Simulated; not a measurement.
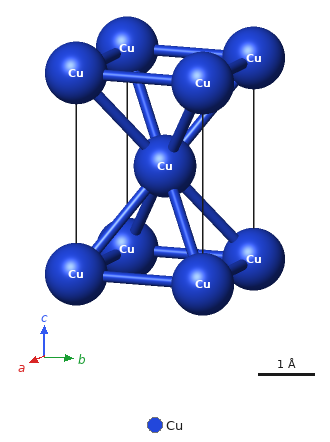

Fig. 1: The starting structure (ball-and-stick view of the cell 2 times as large as that of the calculation, set on its symmetry axes, seen slightly off an axis). An atom can appear more than once, as a periodic image. Near neighbours in the periodic cell (some may lie outside the picture): Cu has 12 Cu at 2.45 to 2.53 Å.

**Geometry relaxation of Cu**

The run: geometry relaxation of Cu (I4/mmm, 1 atom in the cell). Method and program: DFT PBEsol, scalar-relativistic, plane waves, PAW, no spin polarisation.

The structure derives from an entry of the Crystallography Open Database. It belongs to a series of runs on one base structure; here: film's bulk on the substrate's plane, third vector and atoms relaxed.

The input
```yaml
crystal:
  lattice:
    - [2.4488166067, 0.0, 0.0]
    - [0.0, 2.4488166067, 0.0]
    - [1.2244083033, 1.2244083033, 1.8437373619]
  atoms:
    - { symbol: Cu, position: [0.0, 0.0, 0.0] }
basis:
  ecutwfc: 420
kpoints:
  mp_grid: { grid: [14, 14, 18] }
hamiltonian:
  xc: pbesol
scf:
  occupations: { method: gaussian, width: 0.1 }
output:
  forces: true
  stress: true
  eigenvalues: true
relax:
  adjacent_minimum: "off"
  f_tol: 0.01
  max_steps: 50
  cell: { fix: [a, b, gamma], stress_tol: 0.1 }
```

Command:
```bash
dft run input.yaml --threads 4 --pin off --max-ram 10240MiB --backend cpu --events-out ev --progress --plain --runs-dir out
```

What the program printed
```
Warning: crystal.symmetry: narrowed to the stabiliser of the k-point mesh — unitary ops 16 → 4; excluded 12 operations that carry a point of the 14×14×18 mesh (shift [0, 0, 0]) off the mesh (the run samples exactly the mesh kpoints.mp_grid names, as under crystal.symmetry.detect: false, and its converged state has the mesh's symmetry, not the crystal's; ε∞, the Born charges and the force constants of a linear response (`dielectric:` by the response, `phonons.method: dfpt`) are averaged over those of the crystal's operations that the state keeps within a tolerance, where `mesh_tensors`, `unaveraged_element` or `gamma_mean_max_change_ev_ang2` stands beside them; a row that `dielectric.field_direction` solves alone is averaged likewise, with nothing beside; a Γ-centred mesh of equal divisions is mapped onto itself by every operation and keeps the whole group, as does a half-shifted one under kpoints.further_shifts: images)
Engine: dft, x86_64-unknown-linux-gnu
Pseudopotentials: kind: paw
Pseudopotential: Cu, paw, valence charge 19, recommended cutoff 420 eV (normal), Cu.paw
Functional definition: PBEsol
  exchange = pbesol_x
  correlation = pbesol_c
Crystal: 1 atoms, lattice volume = 11.056 Å³
Basis set: ecut = 420 eV, 199 PW (Γ), exchange–correlation on 36×36×36 points (8 copies of the dense FFT grid, shifted against one another)
Bands: 14, of which v1, the nominal top of the filled ones, is band 10 counted from 1 (9 counted from 0)
Symmetry: 4 space group operations
k-points: 954 of 3528
Non-local potential: Cu, projectors of the file, l = 0: 3, l = 1: 2, l = 2: 3, l = 3: 1
PAW form: soft (Blöchl's): semilocal exchange-correlation on the pseudo side does not see the compensation charge
PAW frozen core: Cu, regenerated for the run's functional, and the local potential with it (the file was generated under x = pbe(κ = 0.804, μ = 0.2195149727645171), c = pbe(β = 0.06672455060314922))
PAW one-centre angular grid: Cu, 590 points (default); XC on 64 Gauss nodes
Initial density: superposition of atomic densities (neutral atoms: chi_scale 0, normalization atom), corrected by the library's trained network
Initial wavefunctions: pseudopotential atomic-orbital guess
Functional: x = pbesol(κ = 0.804, μ = 0.12345679012345678), c = pbesol(β = 0.046)
SCF iter   1: F=—  HF=-6588.768637 eV  |F-HF|=—  |Δ(HF+E_count)|=         —  Δρ=2.05e-2  dr2=2.37e-2  ethr=1.77e-3  ⟨swp⟩=5.3  Hψ=67149  notcnv=0
preconditioner: auto → none  [metal: Δε(μ)=0.016 eV  Ē_g=17.745 eV  σ=0.100 eV  W_gap=0.09  n_scr=0 (ndim 8)  ℏωp=37.0 eV  f_vac=0.000  D(μ)=0.31/eV (n_scr^D=0)]
SCF iter   2: F=—  HF=-6588.762930 eV  |F-HF|=—  |Δ(HF+E_count)|=   5.71e-3  Δρ=1.02e-3  dr2=5.34e-5  ethr=1.25e-4  ⟨swp⟩=2.8  Hψ=28694  notcnv=0  defer=377
SCF iter   3: F=—  HF=-6588.762906 eV  |F-HF|=—  |Δ(HF+E_count)|=   2.40e-5  Δρ=9.62e-4  dr2=3.85e-5  ethr=2.81e-7  ⟨swp⟩=2.0  Hψ=22021  notcnv=0  defer=377
SCF iter   4: F=—  HF=-6588.762929 eV  |F-HF|=—  |Δ(HF+E_count)|=   2.30e-5  Δρ=7.16e-5  dr2=2.01e-7  ethr=2.03e-7  ⟨swp⟩=1.0  Hψ=12952  notcnv=0  defer=377
iter 5 did not close the SCF: its close was put off for the readings that it lacked (scf_convergence_deferred on its scf_iter line)
SCF iter   5: F=-6588.762928 eV  HF=-6588.762928 eV  |F-HF|=1.60e-10  |Δ(HF+E_count)|=   3.57e-7  Δρ=3.09e-6  dr2=4.00e-10  ethr=1.06e-9  ⟨swp⟩=1.8  Hψ=16976  notcnv=0  defer=377
SCF iter   6: F=-6588.762928 eV  HF=-6588.762928 eV  |F-HF|=9.09e-13  |Δ(HF+E_count)|=  4.49e-10  Δρ=1.07e-7  dr2=5.91e-13  ethr=2.11e-12  ⟨swp⟩=2.6  Hψ=44018  notcnv=0
SCF 1 converged in 6 iterations: F = -6588.762928 eV  dr2 = 5.91e-13
  greatest PAW one-centre occupation: 1.000 electrons in one spin orbital (limit 2), on the Cu atom at site 0 (counted from 0), in its partial waves of l = 0
relax step   1: F+E_penalty+E_count = -6588.76292844 eV  Δ(F+E_penalty+E_count) = +0.000e0 eV  max|allowed force component| = 0.000e0 eV/Å  Δτ_max = 0.0000 Å  P = +4.310 GPa  Ω = 11.056 Å³  fix = [a, b, gamma]  reactions: a +6.178, b +6.178 GPa; gamma -0.071 GPa/rad  (6 SCF iters, dr2 threshold 1.00e-7 eV, accepted)
Crystal: 1 atoms, lattice volume = 11.066 Å³
Initial density: handed on by an earlier stage of this run
Initial wavefunctions: those handed on with the density
iter 1 solved again at ethr=4.68e-8 eV; its pass at ethr=3.10e-3 eV (dr2=8.89e-6 eV) is discarded
SCF iter   1: F=—  HF=-6588.762956 eV  |F-HF|=—  |Δ(HF+E_count)|=         —  Δρ=3.51e-4  dr2=8.51e-6  ethr=4.68e-8  ⟨swp⟩=2.2  Hψ=84382  notcnv=0
preconditioner: auto → none  [metal: Δε(μ)=0.005 eV  Ē_g=17.829 eV  σ=0.100 eV  W_gap=0.03  n_scr=0 (ndim 8)  ℏωp=37.0 eV  f_vac=0.000  D(μ)=0.29/eV (n_scr^D=0)]
SCF iter   2: F=—  HF=-6588.762954 eV  |F-HF|=—  |Δ(HF+E_count)|=   2.31e-6  Δρ=3.65e-5  dr2=5.65e-8  ethr=4.48e-8  ⟨swp⟩=2.4  Hψ=18889  notcnv=0
iter 3 did not close the SCF: its close was put off for the readings that it lacked (scf_convergence_deferred on its scf_iter line)
SCF iter   3: F=-6588.762954 eV  HF=-6588.762954 eV  |F-HF|=2.22e-8  |Δ(HF+E_count)|=   8.37e-8  Δρ=2.16e-5  dr2=3.58e-8  ethr=2.98e-10  ⟨swp⟩=2.1  Hψ=21309  notcnv=0
iter 4 did not close the SCF: its close was put off for the readings that it lacked (scf_convergence_deferred on its scf_iter line)
SCF iter   4: F=-6588.762954 eV  HF=-6588.762954 eV  |F-HF|=5.34e-10  |Δ(HF+E_count)|=   8.50e-9  Δρ=2.75e-6  dr2=1.76e-10  ethr=1.88e-10  ⟨swp⟩=2.3  Hψ=17630  notcnv=0
iter 5 did not close the SCF: its close was put off for the readings that it lacked (scf_convergence_deferred on its scf_iter line)
SCF iter   5: F=-6588.762954 eV  HF=-6588.762954 eV  |F-HF|=9.09e-13  |Δ(HF+E_count)|=  7.00e-10  Δρ=8.53e-8  dr2=5.12e-13  ethr=1.00e-12  ⟨swp⟩=2.0  Hψ=22425  notcnv=0
SCF iter   6: F=-6588.762954 eV  HF=-6588.762954 eV  |F-HF|=9.09e-13  |Δ(HF+E_count)|=  1.82e-12  Δρ=8.12e-9  dr2=4.67e-15  ethr=1.00e-12  ⟨swp⟩=1.0  Hψ=30531  notcnv=0
SCF 2 converged in 6 iterations: F = -6588.762954 eV  dr2 = 4.67e-15
relax step   2: F+E_penalty+E_count = -6588.76295398 eV  Δ(F+E_penalty+E_count) = -2.554e-5 eV  max|allowed force component| = 0.000e0 eV/Å  Δτ_max = 0.0000 Å  P = +4.152 GPa  Ω = 11.066 Å³  energy of the carried Pulay correction = -7.527e-6 eV  fix = [a, b, gamma]  reactions: a +6.048, b +6.048 GPa; gamma -0.064 GPa/rad  (6 SCF iters, dr2 threshold 1.00e-7 eV, accepted)
Crystal: 1 atoms, lattice volume = 11.082 Å³
iter 1 solved again at ethr=1.33e-7 eV; its pass at ethr=3.10e-3 eV (dr2=2.52e-5 eV) is discarded
SCF iter   1: F=—  HF=-6588.762970 eV  |F-HF|=—  |Δ(HF+E_count)|=         —  Δρ=5.91e-4  dr2=2.41e-5  ethr=1.33e-7  ⟨swp⟩=2.2  Hψ=84473  notcnv=0
preconditioner: auto → none  [metal: Δε(μ)=0.002 eV  Ē_g=17.818 eV  σ=0.100 eV  W_gap=0.01  n_scr=0 (ndim 8)  ℏωp=37.0 eV  f_vac=0.000  D(μ)=0.29/eV (n_scr^D=0)]
SCF iter   2: F=—  HF=-6588.762964 eV  |F-HF|=—  |Δ(HF+E_count)|=   5.65e-6  Δρ=6.30e-5  dr2=1.66e-7  ethr=1.27e-7  ⟨swp⟩=2.4  Hψ=18897  notcnv=0
SCF iter   3: F=—  HF=-6588.762964 eV  |F-HF|=—  |Δ(HF+E_count)|=   2.39e-7  Δρ=3.69e-5  dr2=1.03e-7  ethr=8.76e-10  ⟨swp⟩=2.1  Hψ=21270  notcnv=0
iter 4 did not close the SCF: its close was put off for the readings that it lacked (scf_convergence_deferred on its scf_iter line)
SCF iter   4: F=-6588.762964 eV  HF=-6588.762964 eV  |F-HF|=1.50e-9  |Δ(HF+E_count)|=   2.43e-8  Δρ=4.69e-6  dr2=5.22e-10  ethr=5.41e-10  ⟨swp⟩=2.3  Hψ=17661  notcnv=0
iter 5 did not close the SCF: its close was put off for the readings that it lacked (scf_convergence_deferred on its scf_iter line)
SCF iter   5: F=-6588.762964 eV  HF=-6588.762964 eV  |F-HF|=1.82e-12  |Δ(HF+E_count)|=   1.96e-9  Δρ=1.42e-7  dr2=1.35e-12  ethr=2.75e-12  ⟨swp⟩=2.0  Hψ=22424  notcnv=0
SCF iter   6: F=-6588.762964 eV  HF=-6588.762964 eV  |F-HF|=1.82e-12  |Δ(HF+E_count)|=  2.73e-12  Δρ=1.39e-8  dr2=1.34e-14  ethr=1.00e-12  ⟨swp⟩=1.0  Hψ=30537  notcnv=0
SCF 3 converged in 6 iterations: F = -6588.762964 eV  dr2 = 1.34e-14
relax step   3: F+E_penalty+E_count = -6588.76296371 eV  Δ(F+E_penalty+E_count) = -9.728e-6 eV  max|allowed force component| = 0.000e0 eV/Å  Δτ_max = 0.0000 Å  P = +3.888 GPa  Ω = 11.082 Å³  energy of the carried Pulay correction = -2.019e-5 eV  fix = [a, b, gamma]  reactions: a +5.831, b +5.831 GPa; gamma -0.051 GPa/rad  (6 SCF iters, dr2 threshold 1.00e-7 eV, accepted)
Initial wavefunctions: pseudopotential atomic-orbital guess (no wavefunctions were taken with the density)
iter 1 solved again at ethr=6.98e-11 eV; its pass at ethr=3.10e-3 eV (dr2=1.33e-8 eV) is discarded
SCF iter   1: F=—  HF=-6588.762985 eV  |F-HF|=—  |Δ(HF+E_count)|=         —  Δρ=7.37e-6  dr2=7.67e-10  ethr=6.98e-11  ⟨swp⟩=4.2  Hψ=117143  notcnv=0
preconditioner: auto → none  [metal: Δε(μ)=0.001 eV  Ē_g=17.815 eV  σ=0.100 eV  W_gap=0.01  n_scr=0 (ndim 8)  ℏωp=37.0 eV  f_vac=0.000  D(μ)=0.29/eV (n_scr^D=0)]
SCF iter   2: F=—  HF=-6588.762984 eV  |F-HF|=—  |Δ(HF+E_count)|=   5.02e-7  Δρ=3.79e-6  dr2=4.36e-10  ethr=4.04e-12  ⟨swp⟩=2.6  Hψ=21584  notcnv=0
SCF iter   3: F=—  HF=-6588.762984 eV  |F-HF|=—  |Δ(HF+E_count)|=  1.86e-10  Δρ=1.22e-6  dr2=5.58e-11  ethr=2.30e-12  ⟨swp⟩=1.5  Hψ=14503  notcnv=0
iter 4 did not close the SCF: its close was put off for the readings that it lacked (scf_convergence_deferred on its scf_iter line)
SCF iter   4: F=-6588.762984 eV  HF=-6588.762984 eV  |F-HF|=9.09e-13  |Δ(HF+E_count)|=  1.36e-11  Δρ=1.46e-7  dr2=4.52e-13  ethr=1.00e-12  ⟨swp⟩=2.1  Hψ=18194  notcnv=0
iter 5 did not close the SCF: its close was put off for the readings that it lacked (scf_convergence_deferred on its scf_iter line)
SCF iter   5: F=-6588.762984 eV  HF=-6588.762984 eV  |F-HF|=0.00e0  |Δ(HF+E_count)|=  1.82e-12  Δρ=2.46e-8  dr2=4.20e-14  ethr=1.00e-12  ⟨swp⟩=1.0  Hψ=13356  notcnv=0
iter 6 did not close the SCF: its close was put off for the readings that it lacked (scf_convergence_deferred on its scf_iter line)
SCF iter   6: F=-6588.762984 eV  HF=-6588.762984 eV  |F-HF|=0.00e0  |Δ(HF+E_count)|=  2.73e-12  Δρ=1.72e-9  dr2=2.12e-16  ethr=1.00e-12  ⟨swp⟩=1.0  Hψ=13356  notcnv=0
iter 7 did not close the SCF: its close was put off for the readings that it lacked (scf_convergence_deferred on its scf_iter line)
SCF iter   7: F=-6588.762984 eV  HF=-6588.762984 eV  |F-HF|=2.73e-12  |Δ(HF+E_count)|=  9.09e-13  Δρ=2.61e-10  dr2=5.03e-18  ethr=1.00e-12  ⟨swp⟩=1.0  Hψ=13356  notcnv=0
SCF iter   8: F=-6588.762984 eV  HF=-6588.762984 eV  |F-HF|=0.00e0  |Δ(HF+E_count)|=    0.00e0  Δρ=1.97e-11  dr2=2.19e-20  ethr=1.00e-12  ⟨swp⟩=1.0  Hψ=30536  notcnv=0
SCF 4 converged in 8 iterations: F = -6588.762984 eV  dr2 = 2.19e-20
relax step   4: F+E_penalty+E_count = -6588.76298404 eV  Δ(F+E_penalty+E_count) = -2.033e-5 eV  max|allowed force component| = 0.000e0 eV/Å  Δτ_max = 0.0000 Å  P = +3.886 GPa  Ω = 11.082 Å³  fix = [a, b, gamma]  reactions: a +5.829, b +5.829 GPa; gamma -0.051 GPa/rad  stress off target by 3.11e-3 GPa on what of the cell is left free  SCF on the basis re-selected at this cell (its energy is not comparable with the rows above)  (8 SCF iters)
```

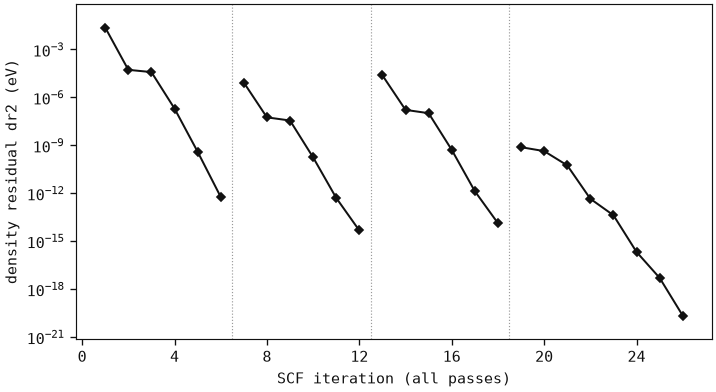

Fig. 2: Convergence of the self-consistent field: density residual dr2 against the SCF iteration. The dotted lines part the SCF passes of the relaxation: geometry steps, rejected trials and re-solves on a re-selected basis. The passes take 6, 6, 6 and 8 iterations.

```
basis re-selected at this cell: Δ(F+E_penalty+E_count) = -2.033e-5 eV, ΔP = -0.002 GPa vs the last step (what re-selecting the basis moved, of the pressure what is left beyond the Pulay correction that the steps carried, after the strain that the cell walked since its last selection, with what the two solves' SCF thresholds leave and, on support functions, any second-order correction that the steps lacked; it is no measure of the basis error at this ecutwfc). This SCF's stress stands 3.11e-3 GPa from its target on what of the cell is left free (relax.cell.stress_tol is 1.00e-1 GPa) and its largest allowed force component is 0.00e0 eV/Å (relax.f_tol is 1.00e-2 eV/Å): within both
SCF converged after 8 iterations
Free energy (F): -6588.762984 eV
Harris-Foulkes:  -6588.762984 eV  (|F-HF|=0.00e0)
Internal energy: -6588.761537 eV  (E = F + TS)
E sigma→0 (E₀):  -6588.762260 eV
Entropy (-TS):   -0.001447 eV (-1.447 meV/atom)
Fermi energy:    18.023784 eV
--- Per-component energies (eV) ---
  E_band       = -337.802723
  E_kinetic    = 300.961564
  E_local      = -3932.133724  (includes V_loc(G=0)·N_el)
  E_nonlocal   = 390.865007
  E_hartree    = 1733.319194
  E_xc         = -89.615564
  E_vxc        = -116.174886  (∫ρ·V_xc dr)
  E_paw        = -1625.552322  (= ΣΔE_a)
  E_vpaw       = -447.959312  (= ΣTr[D̂ρ^β])
  E_aug_tail   = 0.000240  (compensation charges beyond the density's cutoff)
  E_ewald      = -3366.812133
  E_core_change = 0.206202  (= ΣΔE_core)
  E_smearing   = -0.001447  (= −TS)
  E_closure    = 0.000000  (closes the sum)
  Σ components = -6588.762984   (vs F -6588.762984, Δ=0.00e0)
--- Forces (eV/Å), atoms counted from 1 ---
  atom   1  Cu     0.00000000    -0.00000000     0.00000000
  max |Σ_I F_I| component: 2.47e-32 eV/Å
--- Stress (GPa, compression-positive) ---
        5.828862       0.051348       0.005293
        0.051348       5.828862       0.005293
        0.005293       0.005293      -0.000552
  P = ⅓ Tr σ = 3.8857 GPa (38.857 kbar)
--- Band table (eV; the first three rows and the last of 954) ---
  k-point 0: bands = ["-94.4184", "-51.8664", "-51.8621", "-51.8607", "8.0511", "14.5509", "14.9199", "14.9204", "15.5210", "15.8921", "41.1791", "43.8968", "44.2224", "44.2271"]
  k-point 1: bands = ["-94.4178", "-51.8700", "-51.8634", "-51.8622", "8.1951", "14.5089", "14.9583", "14.9587", "15.4761", "15.9059", "40.8221", "42.8758", "42.8781", "43.3186"]
  k-point 2: bands = ["-94.4160", "-51.8808", "-51.8671", "-51.8660", "8.6216", "14.3891", "15.0712", "15.0716", "15.3512", "15.9456", "40.0635", "40.8943", "40.8953", "41.8545"]
  k-point 953: bands = ["-94.3910", "-51.9992", "-51.9353", "-51.9111", "12.7408", "13.2329", "16.3152", "16.3896", "16.6398", "19.8588", "26.1384", "30.9363", "31.0482", "35.8040"]
--- Relaxed structure (3 steps of the walk, 3 accepted, 1 SCFs on fresh bases) ---
  F+E_penalty+E_count = -6588.76298404 eV   max|allowed force component| = 0.000e0 eV/Å   (the final SCF, on the basis selected at the relaxed cell)
  cell:  # Å, volume = 11.0822 Å³
    - [2.4488162215300173, -3.851700429303042e-7, 0.0013734704226285753]
    - [-3.851700429303042e-7, 2.4488162215300173, 0.0013734704226285746]
    - [1.2254420171011364, 1.2254420171011364, 1.849430495892423]
  atoms:
    - { symbol: Cu, position: [0.0, 0.0, 0.0] }
```

Trajectory as extended XYZ (Å, eV, eV/Å), 4 frames, from step=1 to step=4
```
1
Lattice="2.4488 0.0000 0.0000 0.0000 2.4488 0.0000 1.2244 1.2244 1.8437" Properties=species:S:1:pos:R:3:forces:R:3 step=1 energy=-6588.76293 pressure_GPa=4.31
Cu    0.0000    0.0000    0.0000    0.0000   0.0000   0.0000
1
Lattice="2.4488 0.0000 0.0005 0.0000 2.4488 0.0005 1.2248 1.2248 1.8458" Properties=species:S:1:pos:R:3:forces:R:3 step=2 energy=-6588.76295 pressure_GPa=4.15
Cu    0.0000    0.0000    0.0000    0.0000   0.0000   0.0000
1
Lattice="2.4488 0.0000 0.0014 0.0000 2.4488 0.0014 1.2254 1.2254 1.8494" Properties=species:S:1:pos:R:3:forces:R:3 step=3 energy=-6588.76296 pressure_GPa=3.89
Cu    0.0000    0.0000    0.0000    0.0000   0.0000   0.0000
1
Lattice="2.4488 0.0000 0.0014 0.0000 2.4488 0.0014 1.2254 1.2254 1.8494" Properties=species:S:1:pos:R:3:forces:R:3 step=4 energy=-6588.76298 pressure_GPa=3.89
Cu    0.0000    0.0000    0.0000    0.0000   0.0000   0.0000
```

Key numbers

| quantity | value |
| --- | --- |
| outcome | converged |
| space group (tolerance 0.01 Å) | I4/mmm (139) |
| electrons treated | 19 |
| free energy | −6588.7630 eV |
| Fermi energy | 18.024 eV |
| gap on the k-point mesh | none (metallic) |
| pressure | 3.89 GPa |
| final volume | 11.08 Å³ |
| largest force (length of the vector) at the end | under 0.001 eV/Å |
| final cell | a = 2.449 Å, b = 2.449 Å, c = 2.535 Å, α = 61.06°, β = 61.06°, γ = 90.00° |
| hardware | 4 threads of Intel Xeon @ 2.50GHz (Skylake/Cascade Lake), 32 GiB of memory available, shared host |
| wall time | 11 s (CPU time 40 s) |
| peak memory | 0.54 GiB |

Remarks

Warnings of the run: the k-point mesh lowers the symmetry that the run can use.
